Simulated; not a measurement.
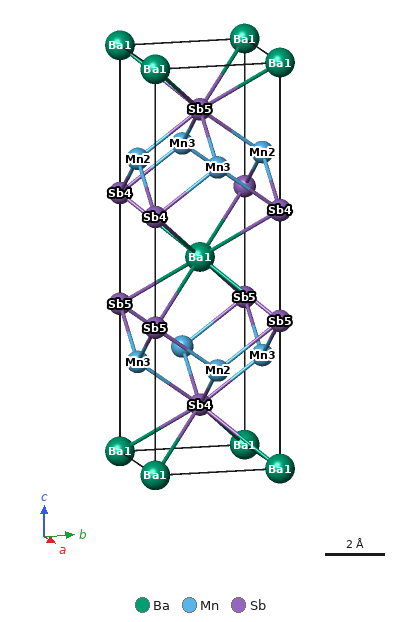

Fig. 1: The input geometry (ball-and-stick view of the cell 2 times as large as that of the calculation, set on its symmetry axes, seen slightly off an axis; atoms are numbered from 1 in the order of the input).

## BaMn2Sb2: geometry relaxation (part 1 of 2)

System: BaMn2Sb2 (5 atoms in the cell).
Method: DFT, PBE, plane waves, PAW, spin-polarised.

The structure derives from a Materials Project entry. Figures and captions count atoms from 1; the log counts them from 0 in places.

Log
```
Warning: basis.ecutwfc = 300 eV is below the records' recommended 420 eV, and the density's cutoff is lower with it unless basis.ecutrho_ratio is high enough to keep the records' density cutoff: compare with a run at a higher cutoff
Warning: basis.ecutrho_ratio = 4 (ecutrho = 1200 eV) is below the records' recommended 1680 eV
basis.fft_grid_basis auto: the FFT boxes are laid along the combinations [[1, 0, 1], [0, 1, 1], [0, 0, 1]] of the cell's own vectors, 4.400, 4.400 and 7.686 Å long. The dense box has 25×25×45 points. Along the cell's own vectors, as sized, it would have 45×45×45, 3.24 times as many. Of the 8 symmetry operations that the crystal satisfies within crystal.symmetry.tolerance (time reversal apart; of a slab, those that keep its plane) the dense box along the cell's own vectors carries 8, and the one as laid loses 6 of those. basis.fft_grid_basis: typed keeps the cell's own vectors: state it where this run's energies or levels are differenced outside the engine with another run's, or held beside a run that keeps those vectors.
Engine: dft, x86_64-unknown-linux-gnu
Pseudopotentials: kind: paw
Pseudopotential: Ba, paw, valence charge 10, recommended cutoff 420 eV (normal), Ba.paw
Pseudopotential: Mn, paw, valence charge 15, recommended cutoff 420 eV (normal), Mn.paw
Pseudopotential: Sb, paw, valence charge 15, recommended cutoff 420 eV (normal), Sb.paw
Functional definition: PBE
  parameter kappa = 0.804
  parameter beta = 0.06672455060314922
  exchange = pbe_x(kappa = kappa, mu = beta*pi^2/3)
  correlation = pbe_c(beta = beta)
Crystal: 5 atoms, lattice volume = 136.081 Å³
Basis set: ecut = 300 eV, 1591 PW (Γ), FFT grids on a1+a3, a2+a3, a3, exchange–correlation on 50×50×90 points (8 copies of the dense FFT grid, shifted against one another)
Bands: 47, of which v1, the nominal top of the filled ones, is band 35 counted from 1 (34 counted from 0)
Symmetry: 8 space group operations
Space group: I-4m2 (ITA 119), of the structure as read, at distance tolerance 5.1e-5 Å
Magnetic group: BNS 139.538 (UNI 1198), of the structure as read, at distance tolerance 5.1e-5 Å
k-points: 30 of 216 (time reversal used)
Non-local potential: Ba, projectors of the file, l = 0: 3, l = 1: 2, l = 2: 2, l = 3: 2
Non-local potential: Mn, projectors of the file, l = 0: 3, l = 1: 2, l = 2: 3, l = 3: 1
Non-local potential: Sb, projectors of the file, l = 0: 2, l = 1: 2, l = 2: 2, l = 3: 2
PAW form: soft (Blöchl's): semilocal exchange-correlation on the pseudo side does not see the compensation charge
PAW one-centre angular grid: Ba, 194 points (default); XC on 64 Gauss nodes
PAW one-centre angular grid: Mn, 590 points (default); XC on 64 Gauss nodes
PAW one-centre angular grid: Sb, 590 points (default); XC on 64 Gauss nodes
Initial density: superposition of atomic densities (chi_scale 0.1, normalization cell, long waves kept (reshape's long-wave potential 0.02 eV rms))
Starting moments: Σ|m| = 8.12 μB on 2 of 5 sites
Starting magnetic order: antiferromagnet; an inversion exchanges its spin sublattices: spin-degenerate at every k-point
Initial wavefunctions: pseudopotential atomic-orbital guess
Functional: x = pbe(κ = 0.804, μ = 0.2195149727645171), c = pbe(β = 0.06672455060314922)
SCF iter   1: F=—  HF=-26717.431326 eV  |F-HF|=—  |Δ(HF+E_count)|=         —  Δρ=1.95e-2 (↑1.95e-2 ↓1.95e-2)  dr2=2.93e0  dr2_m=6.00e-2  M=0.000 μB ∫|m|=8.380 μB  β_m=0.30  ethr=3.10e-3  ⟨swp⟩=9.2  Hψ=13329  notcnv=0  defer=34
Mixer restart at iter 1: flushing history
preconditioner: auto → Resta (q_TF=auto, 2.442 Å⁻¹)  ε∞=6.1  [insulator: Δε(μ)=0.129 eV  Ē_g=7.949 eV  σ=0.050 eV  W_gap=0.88  n_scr=32 (ndim 8)  ℏωp=18.0 eV  f_vac=0.000  D(μ)=0.49/eV (n_scr^D=0)  ε∞_Penn≈6.1]
spin=Collinear: Resta preconditioning applied to the charge; magnetization (m = ρ↑ − ρ↓) channel mixes plain (no charge-response kernel on spin).
SCF iter   2: F=—  HF=-26717.500971 eV  |F-HF|=—  |Δ(HF+E_count)|=   6.96e-2  Δρ=1.19e-2 (↑1.19e-2 ↓1.19e-2)  dr2=1.27e0  dr2_m=1.36e-2  M=0.000 μB ∫|m|=8.361 μB  β_m=0.54  ethr=3.10e-3  ⟨swp⟩=2.1  Hψ=3655  notcnv=0  defer=366
SCF iter   3: F=—  HF=-26717.731772 eV  |F-HF|=—  |Δ(HF+E_count)|=   2.31e-1  Δρ=4.74e-3 (↑4.74e-3 ↓4.74e-3)  dr2=1.71e-1  dr2_m=3.70e-3  M=-0.000 μB ∫|m|=8.322 μB  β_m=0.62  ethr=1.81e-3  ⟨swp⟩=3.0  Hψ=5043  notcnv=0  defer=366
SCF iter   4: F=—  HF=-26717.785328 eV  |F-HF|=—  |Δ(HF+E_count)|=         —  Δρ=3.68e-3 (↑3.68e-3 ↓3.68e-3)  dr2=2.30e-2  dr2_m=1.17e-2  M=-0.000 μB ∫|m|=8.274 μB  β_m=0.62  ethr=2.45e-4  ⟨swp⟩=3.0  Hψ=4600  notcnv=0  defer=366
Mixer restart at iter 4: flushing history
SCF iter   5: F=—  HF=-26717.781004 eV  |F-HF|=—  |Δ(HF+E_count)|=   4.32e-3  Δρ=1.38e-3 (↑1.38e-3 ↓1.38e-3)  dr2=1.43e-2  dr2_m=6.41e-4  M=-0.000 μB ∫|m|=8.285 μB  β_m=0.71  ethr=3.29e-5  ⟨swp⟩=2.0  Hψ=5042  notcnv=0  defer=366
SCF iter   6: F=—  HF=-26717.782262 eV  |F-HF|=—  |Δ(HF+E_count)|=   1.26e-3  Δρ=1.32e-3 (↑1.31e-3 ↓1.32e-3)  dr2=5.51e-3  dr2_m=4.97e-4  M=0.000 μB ∫|m|=8.294 μB  β_m=0.69  ethr=2.04e-5  ⟨swp⟩=2.0  Hψ=3834  notcnv=0  defer=366
SCF iter   7: F=—  HF=-26717.782175 eV  |F-HF|=—  |Δ(HF+E_count)|=   8.64e-5  Δρ=2.90e-4 (↑2.89e-4 ↓2.90e-4)  dr2=5.18e-4  dr2_m=2.98e-5  M=-0.000 μB ∫|m|=8.302 μB  β_m=0.84  ethr=7.86e-6  ⟨swp⟩=2.0  Hψ=4966  notcnv=0  defer=366
SCF iter   8: F=—  HF=-26717.782471 eV  |F-HF|=—  |Δ(HF+E_count)|=   2.95e-4  Δρ=1.63e-4 (↑1.63e-4 ↓1.63e-4)  dr2=1.62e-4  dr2_m=1.81e-6  M=0.000 μB ∫|m|=8.307 μB  β_m=0.88  ethr=7.39e-7  ⟨swp⟩=2.0  Hψ=3784  notcnv=0  defer=366
SCF iter   9: F=—  HF=-26717.782496 eV  |F-HF|=—  |Δ(HF+E_count)|=   2.56e-5  Δρ=4.96e-5 (↑4.85e-5 ↓4.96e-5)  dr2=1.58e-5  dr2_m=1.04e-7  M=-0.000 μB ∫|m|=8.306 μB  β_m=0.94  ethr=2.31e-7  ⟨swp⟩=2.0  Hψ=3345  notcnv=0  defer=366
SCF iter  10: F=—  HF=-26717.782487 eV  |F-HF|=—  |Δ(HF+E_count)|=   8.97e-6  Δρ=1.29e-5 (↑1.29e-5 ↓1.23e-5)  dr2=8.82e-7  dr2_m=2.21e-8  M=0.000 μB ∫|m|=8.306 μB  β_m=0.84  ethr=2.26e-8  ⟨swp⟩=2.0  Hψ=3478  notcnv=0  defer=366
SCF iter  11: F=—  HF=-26717.782487 eV  |F-HF|=—  |Δ(HF+E_count)|=   4.03e-8  Δρ=8.85e-6 (↑8.85e-6 ↓7.73e-6)  dr2=3.92e-7  dr2_m=6.43e-9  M=-0.000 μB ∫|m|=8.306 μB  β_m=0.70  ethr=1.26e-9  ⟨swp⟩=2.0  Hψ=4615  notcnv=0  defer=366
SCF iter  12: F=—  HF=-26717.782487 eV  |F-HF|=—  |Δ(HF+E_count)|=   7.20e-9  Δρ=1.30e-6 (↑1.30e-6 ↓1.23e-6)  dr2=6.83e-9  dr2_m=5.26e-10  M=-0.000 μB ∫|m|=8.306 μB  β_m=0.85  ethr=5.59e-10  ⟨swp⟩=2.0  Hψ=3246  notcnv=0  defer=366
SCF iter  13: F=-26717.782487 eV  HF=-26717.782487 eV  |F-HF|=4.58e-9  |Δ(HF+E_count)|=   2.91e-9  Δρ=9.31e-7 (↑9.31e-7 ↓8.95e-7)  dr2=5.42e-9  dr2_m=2.60e-10  M=0.000 μB ∫|m|=8.306 μB  ethr=9.76e-12  ⟨swp⟩=10.2  Hψ=12582  notcnv=0
SCF 1 converged in 13 iterations: F = -26717.782487 eV  dr2 = 5.42e-9
  greatest PAW one-centre occupation: 1.003 electrons in one spin orbital (limit 2), on the Mn atom at site 1 (counted from 0), in its partial waves of l = 1
relax step   1: F+E_penalty+E_count = -26717.78248725 eV  Δ(F+E_penalty+E_count) = +0.000e0 eV  max|allowed force component| = 5.211e-2 eV/Å  Δτ_max = 0.0000 Å  P = -0.082 GPa  Ω = 136.081 Å³  fix = [volume]  reactions: volume -0.082 GPa  (13 SCF iters, dr2 threshold 1.00e-7 eV, accepted)
Initial density: handed on by an earlier stage of this run
Starting moments: Σ|m| = 8.12 μB on 2 of 5 sites; this step starts from the density that it was given
Initial wavefunctions: those handed on with the density
iter 1 solved again at ethr=1.06e-6 eV; its pass at ethr=3.10e-3 eV (dr2=7.40e-4 eV) is discarded
SCF iter   1: F=—  HF=-26717.782666 eV  |F-HF|=—  |Δ(HF+E_count)|=         —  Δρ=6.12e-4 (↑6.12e-4 ↓6.12e-4)  dr2=8.17e-4  dr2_m=3.02e-4  M=0.000 μB ∫|m|=8.285 μB  β_m=0.65  ethr=1.06e-6  ⟨swp⟩=2.8  Hψ=13476  notcnv=0
preconditioner: auto → Resta (q_TF=auto, 2.442 Å⁻¹)  ε∞=6.0  [insulator: Δε(μ)=0.177 eV  Ē_g=8.069 eV  σ=0.050 eV  W_gap=0.99  n_scr=32 (ndim 8)  ℏωp=18.0 eV  f_vac=0.000  D(μ)=0.01/eV (n_scr^D=0)  ε∞_Penn≈6.0]
spin=Collinear: Resta preconditioning applied to the charge; magnetization (m = ρ↑ − ρ↓) channel mixes plain (no charge-response kernel on spin).
SCF iter   2: F=—  HF=-26717.782363 eV  |F-HF|=—  |Δ(HF+E_count)|=   3.03e-4  Δρ=2.21e-4 (↑2.21e-4 ↓2.21e-4)  dr2=1.61e-4  dr2_m=1.66e-5  M=0.000 μB ∫|m|=8.284 μB  β_m=0.50  ethr=1.06e-6  ⟨swp⟩=2.2  Hψ=4670  notcnv=0
SCF iter   3: F=—  HF=-26717.782469 eV  |F-HF|=—  |Δ(HF+E_count)|=   1.06e-4  Δρ=1.91e-4 (↑1.91e-4 ↓1.91e-4)  dr2=4.93e-5  dr2_m=3.83e-5  M=0.000 μB ∫|m|=8.280 μB  β_m=0.74  ethr=2.31e-7  ⟨swp⟩=2.0  Hψ=4798  notcnv=0
SCF iter   4: F=—  HF=-26717.782547 eV  |F-HF|=—  |Δ(HF+E_count)|=   7.78e-5  Δρ=9.51e-5 (↑9.51e-5 ↓9.51e-5)  dr2=3.00e-5  dr2_m=9.08e-6  M=0.000 μB ∫|m|=8.276 μB  β_m=0.87  ethr=7.04e-8  ⟨swp⟩=2.0  Hψ=3472  notcnv=0
SCF iter   5: F=—  HF=-26717.782574 eV  |F-HF|=—  |Δ(HF+E_count)|=   2.75e-5  Δρ=3.29e-5 (↑3.29e-5 ↓3.29e-5)  dr2=1.60e-6  dr2_m=8.62e-7  M=0.000 μB ∫|m|=8.273 μB  β_m=0.82  ethr=4.28e-8  ⟨swp⟩=2.0  Hψ=3602  notcnv=0
SCF iter   6: F=—  HF=-26717.782573 eV  |F-HF|=—  |Δ(HF+E_count)|=   1.57e-6  Δρ=1.24e-5 (↑1.24e-5 ↓1.24e-5)  dr2=8.17e-7  dr2_m=4.23e-9  M=-0.000 μB ∫|m|=8.273 μB  β_m=0.91  ethr=2.28e-9  ⟨swp⟩=2.0  Hψ=4442  notcnv=0
SCF iter   7: F=—  HF=-26717.782573 eV  |F-HF|=—  |Δ(HF+E_count)|=   7.73e-7  Δρ=1.52e-6 (↑1.52e-6 ↓1.52e-6)  dr2=1.46e-8  dr2_m=2.34e-10  M=-0.000 μB ∫|m|=8.273 μB  β_m=0.95  ethr=1.17e-9  ⟨swp⟩=2.0  Hψ=4800  notcnv=0
SCF iter   8: F=-26717.782573 eV  HF=-26717.782573 eV  |F-HF|=5.38e-10  |Δ(HF+E_count)|=   2.54e-8  Δρ=5.31e-7 (↑5.31e-7 ↓5.29e-7)  dr2=1.15e-9  dr2_m=2.19e-10  M=-0.000 μB ∫|m|=8.273 μB  ethr=2.08e-11  ⟨swp⟩=2.6  Hψ=8685  notcnv=0
SCF 2 converged in 8 iterations: F = -26717.782573 eV  dr2 = 1.15e-9
  greatest PAW one-centre occupation: 1.003 electrons in one spin orbital (limit 2), on the Mn atom at site 2 (counted from 0), in its partial waves of l = 1
relax step   2: F+E_penalty+E_count = -26717.78257342 eV  Δ(F+E_penalty+E_count) = -8.618e-5 eV  max|allowed force component| = 5.081e-2 eV/Å  Δτ_max = 0.0138 Å  P = +0.041 GPa  Ω = 136.081 Å³  energy of the carried Pulay correction = +1.669e-15 eV  fix = [volume]  reactions: volume +0.041 GPa  (8 SCF iters, dr2 threshold 1.70e-7 eV, accepted)
iter 1 solved again at ethr=2.44e-7 eV; its pass at ethr=3.10e-3 eV (dr2=1.70e-4 eV) is discarded
SCF iter   1: F=—  HF=-26717.783033 eV  |F-HF|=—  |Δ(HF+E_count)|=         —  Δρ=3.00e-4 (↑3.00e-4 ↓3.00e-4)  dr2=1.83e-4  dr2_m=7.44e-5  M=0.000 μB ∫|m|=8.283 μB  β_m=0.65  ethr=2.44e-7  ⟨swp⟩=3.0  Hψ=13264  notcnv=0
preconditioner: auto → Resta (q_TF=auto, 2.442 Å⁻¹)  ε∞=6.0  [insulator: Δε(μ)=0.172 eV  Ē_g=8.063 eV  σ=0.050 eV  W_gap=0.98  n_scr=32 (ndim 8)  ℏωp=18.0 eV  f_vac=0.000  D(μ)=0.02/eV (n_scr^D=0)  ε∞_Penn≈6.0]
spin=Collinear: Resta preconditioning applied to the charge; magnetization (m = ρ↑ − ρ↓) channel mixes plain (no charge-response kernel on spin).
SCF iter   2: F=—  HF=-26717.782966 eV  |F-HF|=—  |Δ(HF+E_count)|=   6.64e-5  Δρ=1.09e-4 (↑1.09e-4 ↓1.09e-4)  dr2=3.81e-5  dr2_m=4.48e-6  M=0.000 μB ∫|m|=8.284 μB  β_m=0.50  ethr=2.44e-7  ⟨swp⟩=2.5  Hψ=4810  notcnv=0
SCF iter   3: F=—  HF=-26717.782993 eV  |F-HF|=—  |Δ(HF+E_count)|=   2.65e-5  Δρ=9.45e-5 (↑9.45e-5 ↓9.45e-5)  dr2=1.15e-5  dr2_m=9.48e-6  M=-0.000 μB ∫|m|=8.286 μB  β_m=0.74  ethr=5.45e-8  ⟨swp⟩=2.0  Hψ=4798  notcnv=0
SCF iter   4: F=—  HF=-26717.783011 eV  |F-HF|=—  |Δ(HF+E_count)|=   1.86e-5  Δρ=4.34e-5 (↑4.34e-5 ↓4.34e-5)  dr2=7.51e-6  dr2_m=1.82e-6  M=0.000 μB ∫|m|=8.288 μB  β_m=0.87  ethr=1.65e-8  ⟨swp⟩=2.0  Hψ=3512  notcnv=0
SCF iter   5: F=—  HF=-26717.783017 eV  |F-HF|=—  |Δ(HF+E_count)|=   5.48e-6  Δρ=1.28e-5 (↑1.28e-5 ↓1.28e-5)  dr2=2.63e-7  dr2_m=1.06e-7  M=-0.000 μB ∫|m|=8.290 μB  β_m=0.84  ethr=1.07e-8  ⟨swp⟩=2.0  Hψ=3606  notcnv=0
SCF iter   6: F=—  HF=-26717.783017 eV  |F-HF|=—  |Δ(HF+E_count)|=   1.86e-7  Δρ=5.98e-6 (↑5.98e-6 ↓5.98e-6)  dr2=2.15e-7  dr2_m=6.08e-10  M=-0.000 μB ∫|m|=8.290 μB  β_m=0.92  ethr=3.76e-10  ⟨swp⟩=2.0  Hψ=4440  notcnv=0
SCF iter   7: F=—  HF=-26717.783017 eV  |F-HF|=—  |Δ(HF+E_count)|=   2.29e-7  Δρ=6.27e-7 (↑6.27e-7 ↓6.27e-7)  dr2=2.34e-9  dr2_m=7.38e-11  M=-0.000 μB ∫|m|=8.289 μB  β_m=0.96  ethr=3.07e-10  ⟨swp⟩=2.0  Hψ=4802  notcnv=0
SCF iter   8: F=-26717.783017 eV  HF=-26717.783017 eV  |F-HF|=1.02e-10  |Δ(HF+E_count)|=   4.10e-9  Δρ=2.23e-7 (↑2.14e-7 ↓2.23e-7)  dr2=2.11e-10  dr2_m=1.50e-11  M=-0.000 μB ∫|m|=8.289 μB  ethr=3.34e-12  ⟨swp⟩=1.2  Hψ=8098  notcnv=0
SCF 3 converged in 8 iterations: F = -26717.783017 eV  dr2 = 2.11e-10
relax step   3: F+E_penalty+E_count = -26717.78301674 eV  Δ(F+E_penalty+E_count) = -4.433e-4 eV  max|allowed force component| = 3.236e-4 eV/Å  Δτ_max = 0.0068 Å  P = -0.019 GPa  Ω = 136.081 Å³  energy of the carried Pulay correction = +1.669e-15 eV  fix = [volume]  reactions: volume -0.019 GPa  (8 SCF iters, dr2 threshold 1.61e-7 eV, accepted)
Initial wavefunctions: pseudopotential atomic-orbital guess (no wavefunctions were taken with the density)
iter 1 solved again at ethr=7.26e-6 eV; its pass at ethr=3.10e-3 eV (dr2=5.08e-3 eV) is discarded
```

Time and hardware: the run behind this (5 atoms in its input) took 53 s of wall time on one thread of Intel Xeon 6975P-C (Granite Rapids), with a peak memory of 0.55 GiB. The command was `dft run input.yaml --threads 1 --pin off --max-ram 2560MiB --backend cpu --events-out ev --progress --plain --runs-dir out`. The host was shared, and the program was a development build.
